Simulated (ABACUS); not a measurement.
## CdSe: band-structure run (part 1 of 2)

System: CdSe (P6₃mc, 4 atoms in the cell).
Method: Kohn-Sham DFT of a periodic cell, PBE, unnamed-code NC PBE, no spin polarisation (ABACUS 3.10.1).

The structure derives from an entry of the Crystallography Open Database. It belongs to a series of runs on one base structure; here: bands on the converged density.

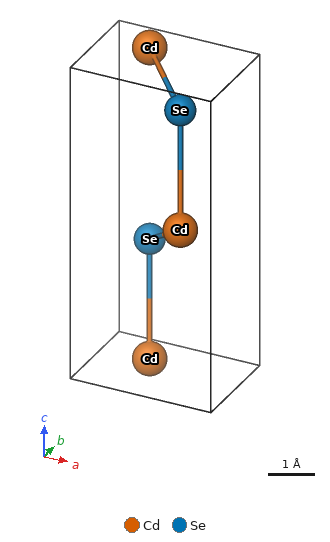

Fig. 1: The structure as given in the input (ball-and-stick view of the cell of the calculation, seen slightly off an axis). Near neighbours in the crystal (not all of them lie inside the picture): Cd has 4 Se at 2.61 to 2.70 Å; Se has 4 Cd at 2.61 to 2.70 Å.

### Key numbers

- outcome: converged
- space group (tolerance 0.01 Å): P6₃mc (186)
- electrons treated: 72
- Fermi energy of the self-consistent step: 9.280 eV
- gap on the band path: 0.25 eV
- hardware: 4 threads of Intel Xeon @ 2.50GHz (Skylake/Cascade Lake), 16 GiB of memory available, shared host

### Notes

Settings chosen away from the usual ones: bands on the converged density. The settings depart from the standard set-up of this series, which can bear on the numbers. Points of doubt noted for this run: home made orbitals.

### The input
```
INPUT_PARAMETERS
suffix              CdSe
calculation         nscf
basis_type          lcao
pseudo_dir          ./
orbital_dir         ./
symmetry            -1
dft_functional      pbe
ecutwfc             100.0
pseudo_rcut         10
nspin               1
nbands              38
ks_solver           genelpa
smearing_method     fd
smearing_sigma      0.00367493
scf_thr             1e-07
scf_nmax            100
mixing_type         broyden
mixing_beta         0.7
init_chg            file
out_band            1
```

### File STRU
```
ATOMIC_SPECIES
Cd 112.4140 Cd.upf
Se 78.9710 Se.upf

NUMERICAL_ORBITAL
Cd_confined-atom_7au_2s1p1d.orb
Se_confined-atom_7au_1s1p1d.orb

LATTICE_CONSTANT
1.8897261246

LATTICE_VECTORS
4.3000000000 0.0000000000 0.0000000000
-2.1500000000 3.7239092363 0.0000000000
0.0000000000 0.0000000000 7.0200000000

ATOMIC_POSITIONS
Direct

Cd
0.0
2
0.6666666667 0.3333333333 0.5000000000 1 1 1
0.3333333333 0.6666666667 0.0000000000 1 1 1

Se
0.0
2
0.6666666667 0.3333333333 0.8850000000 1 1 1
0.3333333333 0.6666666667 0.3850000000 1 1 1
```

### File KPT
```
K_POINTS
12
Line
0.00000000 0.00000000 0.00000000 10 // G
0.50000000 0.00000000 0.00000000 10 // M
0.33333333 0.33333333 0.00000000 10 // K
0.00000000 0.00000000 0.00000000 10 // G
0.00000000 0.00000000 0.50000000 10 // A
0.50000000 0.00000000 0.50000000 10 // L
0.33333333 0.33333333 0.50000000 10 // H
0.00000000 0.00000000 0.50000000 1 // A
0.50000000 0.00000000 0.50000000 10 // L
0.50000000 0.00000000 0.00000000 1 // M
0.33333333 0.33333333 0.00000000 10 // K
0.33333333 0.33333333 0.50000000 1 // H
```

Command:
```bash
OMP_NUM_THREADS=1 mpirun -np 4 abacus > log
```

### Output
```
ABACUS v3.10.1

               Atomic-orbital Based Ab-initio Computation at UStc

 ------------------------------------------------------------------------------------

 READING GENERAL INFORMATION
                           global_out_dir = OUT.CdSe/
                           global_in_card = INPUT
                               pseudo_dir = ./
                              orbital_dir = ./
                                    DSIZE = 4
                                    GSIZE = 1

 READING UNITCELL INFORMATION
                                    ntype = 2
                  lattice constant (Bohr) = 1.88973
              lattice constant (Angstrom) = 1

 READING ATOM TYPE 1
                               atom label = Cd
                      L=0, number of zeta = 2
                      L=1, number of zeta = 1
                      L=2, number of zeta = 1
             number of atom for this type = 2

 READING ATOM TYPE 2
                               atom label = Se
                      L=0, number of zeta = 1
                      L=1, number of zeta = 1
                      L=2, number of zeta = 1
             number of atom for this type = 2

                        TOTAL ATOM NUMBER = 4
DIRECT COORDINATES
    atom                   x                   y                   z     mag                  vx                  vy                  vz
taud_Cd1            0.6666666667        0.3333333333        0.5000000000  0.0000        0.0000000000        0.0000000000        0.0000000000
taud_Cd2            0.3333333333        0.6666666667        0.0000000000  0.0000        0.0000000000        0.0000000000        0.0000000000
taud_Se1            0.6666666667        0.3333333333        0.8850000000  0.0000        0.0000000000        0.0000000000        0.0000000000
taud_Se2            0.3333333333        0.6666666667        0.3850000000  0.0000        0.0000000000        0.0000000000        0.0000000000

                          Volume (Bohr^3) = 758.58
                             Volume (A^3) = 112.41

 Lattice vectors: (Cartesian coordinate: in unit of a_0)
                 +4.3                  +0                  +0
                -2.15            +3.72391                  +0
                   +0                  +0               +7.02
 Reciprocal vectors: (Cartesian coordinate: in unit of 2 pi/a_0)
            +0.232558           +0.134268                  -0
                   -0           +0.268535                  -0
                   +0                  -0            +0.14245
 The esolver type has been set to : ksdft_lcao

                PAO radial cut off (Bohr) = 10

 Read in pseudopotential file is Cd.upf
                     pseudopotential type = NC
          exchange-correlation functional = PBE
                 nonlocal core correction = 1
                        valence electrons = 20
                                     lmax = 3
                           number of zeta = 4
                     number of projectors = 7
                           L of projector = 0
                           L of projector = 0
                           L of projector = 1
                           L of projector = 1
                           L of projector = 2
                           L of projector = 2
                           L of projector = 3
                PAO radial cut off (Bohr) = 10

 Read in pseudopotential file is Se.upf
                     pseudopotential type = NC
          exchange-correlation functional = PBE
                 nonlocal core correction = 1
                        valence electrons = 16
                                     lmax = 2
                           number of zeta = 3
                     number of projectors = 6
                           L of projector = 0
                           L of projector = 0
                           L of projector = 1
                           L of projector = 1
                           L of projector = 2
                           L of projector = 2
     initial pseudo atomic orbital number = 38

 SETUP THE ELECTRONS NUMBER
            electron number of element Cd = 20
      total electron number of element Cd = 40
            electron number of element Se = 16
      total electron number of element Se = 32
            AUTOSET number of electrons:  = 72
                           occupied bands = 36
                                   NLOCAL = 38
                                   NBANDS = 38
                                   NBANDS = 38
                                   NLOCAL = 38

%%%%%%%%%%%%%%%%%%%%%%%%%%%%%%%%%%%%%%%%%%%%%%%%%%%%%%%%%%%%%%%%%%%%%%%%%%%%%%%%%%%%%%%%%%%%%%%%%%%%%%%%%%
 Warning: the number of valence electrons in pseudopotential > 12 for Cd: [Kr] 4d10 5s2
 Warning: the number of valence electrons in pseudopotential > 6 for Se: [Ar] 3d10 4s2 4p4
 Pseudopotentials with additional electrons can yield (more) accurate outcomes, but may be less efficient.
 If you're confident that your chosen pseudopotential is appropriate, you can safely ignore this warning.
%%%%%%%%%%%%%%%%%%%%%%%%%%%%%%%%%%%%%%%%%%%%%%%%%%%%%%%%%%%%%%%%%%%%%%%%%%%%%%%%%%%%%%%%%%%%%%%%%%%%%%%%%%

 SETUP THE PLANE WAVE BASIS
 energy cutoff for charge/potential (unit:Ry) = 400
            fft grid for charge/potential = [ 54, 54, 90 ]
                        fft grid division = [ 3, 3, 3 ]
        big fft grid for charge/potential = [ 18, 18, 30 ]
                                     nbxx = 2592
                                     nrxx = 69984

 SETUP PLANE WAVES FOR CHARGE/POTENTIAL
                    number of plane waves = 102529
                         number of sticks = 1813

 PARALLEL PW FOR CHARGE/POTENTIAL
     PROC   COLUMNS(POT)             PW
        1            453          25631
        2            454          25636
        3            453          25629
        4            453          25633
 --------------- sum -------------------
        4           1813         102529
                            number of |g| = 4285
                                  max |g| = 36.1792
                                  min |g| = 0

----------- Double Check Mixing Parameters Begin ------------
mixing_type: broyden
mixing_beta: 0.7
mixing_gg0: 1
mixing_gg0_min: 0.1
mixing_ndim: 8
----------- Double Check Mixing Parameters End ------------

 SETUP K-POINTS
                                    nspin = 1
                                   nkstot = 93
K-POINTS DIRECT COORDINATES
 KPOINTS    DIRECT_X    DIRECT_Y    DIRECT_Z  WEIGHT
       1  0.00000000  0.00000000  0.00000000  1.0000
       2  0.05000000  0.00000000  0.00000000  1.0000
       3  0.10000000  0.00000000  0.00000000  1.0000
       4  0.15000000  0.00000000  0.00000000  1.0000
       5  0.20000000  0.00000000  0.00000000  1.0000
       6  0.25000000  0.00000000  0.00000000  1.0000
       7  0.30000000  0.00000000  0.00000000  1.0000
       8  0.35000000  0.00000000  0.00000000  1.0000
       9  0.40000000  0.00000000  0.00000000  1.0000
      10  0.45000000  0.00000000  0.00000000  1.0000
      11  0.50000000  0.00000000  0.00000000  1.0000
      12  0.48333333  0.03333333  0.00000000  1.0000
      13  0.46666667  0.06666667  0.00000000  1.0000
      14  0.45000000  0.10000000  0.00000000  1.0000
      15  0.43333333  0.13333333  0.00000000  1.0000
      16  0.41666666  0.16666666  0.00000000  1.0000
      17  0.40000000  0.20000000  0.00000000  1.0000
      18  0.38333333  0.23333333  0.00000000  1.0000
      19  0.36666666  0.26666666  0.00000000  1.0000
      20  0.35000000  0.30000000  0.00000000  1.0000
      21  0.33333333  0.33333333  0.00000000  1.0000
      22  0.30000000  0.30000000  0.00000000  1.0000
      23  0.26666666  0.26666666  0.00000000  1.0000
      24  0.23333333  0.23333333  0.00000000  1.0000
      25  0.20000000  0.20000000  0.00000000  1.0000
      26  0.16666666  0.16666666  0.00000000  1.0000
      27  0.13333333  0.13333333  0.00000000  1.0000
      28  0.10000000  0.10000000  0.00000000  1.0000
      29  0.06666667  0.06666667  0.00000000  1.0000
      30  0.03333333  0.03333333  0.00000000  1.0000
[... 63 further k points ...]

           k-point number in this process = 93
       minimum distributed K point number = 93

[... K-POINTS CARTESIAN COORDINATES: 93 rows ...]

[... K-POINTS DIRECT COORDINATES: 93 rows ...]

 SETUP PLANE WAVES FOR WAVE FUNCTIONS
     energy cutoff for wavefunc (unit:Ry) = 100
              fft grid for wave functions = [ 54, 54, 90 ]
                    number of plane waves = 15159
                         number of sticks = 511

 PARALLEL PW FOR WAVE FUNCTIONS
     PROC   COLUMNS(POT)             PW
        1            129           3789
        2            128           3792
        3            127           3789
        4            127           3789
 --------------- sum -------------------
        4            511          15159

 SET NONLOCAL PSEUDOPOTENTIAL PROJECTORS
 SET NONLOCAL PSEUDOPOTENTIAL PROJECTORS
 max number of nonlocal projetors among all species is 7

 -------------------------------------------
 NONSELF-CONSISTENT
 -------------------------------------------

 SETUP SEARCHING RADIUS FOR PROGRAM TO SEARCH ADJACENT ATOMS
                  longest orb rcut (Bohr) = 7
   longest nonlocal projector rcut (Bohr) = 1.94
                     search radius (Bohr) = 17.9
              searching radius is (Bohr)) = 17.9
         searching radius unit is (Bohr)) = 1.89
                         PeriodicBoundary = 1
                        Radius(unit:lat0) = 9.46
                                   glayer = [ 4, 4, 3 ]
                             glayer_minus = [ 3, 3, 2 ]

Find the coordinate range of the input atom(unit:lat0).
                                  min_tau = [ -19.4, -9.93, -14 ]
                                  max_tau = [ 21.5, 13.7, 20.3 ]
                                BoxNumber = [ 7, 7, 5 ]

 SETUP EXTENDED REAL SPACE GRID FOR GRID INTEGRATION
                          real space grid = [ 54, 54, 90 ]
                 big cell numbers in grid = [ 18, 18, 30 ]
             meshcell numbers in big cell = [ 3, 3, 3 ]
                        extended fft grid = [ 18, 18, 16 ]
                dimension of extened grid = [ 55, 55, 63 ]
                            UnitCellTotal = 48
              Atom number in sub-FFT-grid = 4
    Local orbitals number in sub-FFT-grid = 38
                                ParaV.nnr = 8043
                                 init_chg = file
 try to read charge from file
 Read in the charge density: OUT.CdSe//CdSe-CHARGE-DENSITY.restart

 LCAO ALGORITHM --------------- ION=   1  ELEC=   1--------------------------------
[... levels at 93 k points of this process ...]

 Density error is 0.00000000000
```
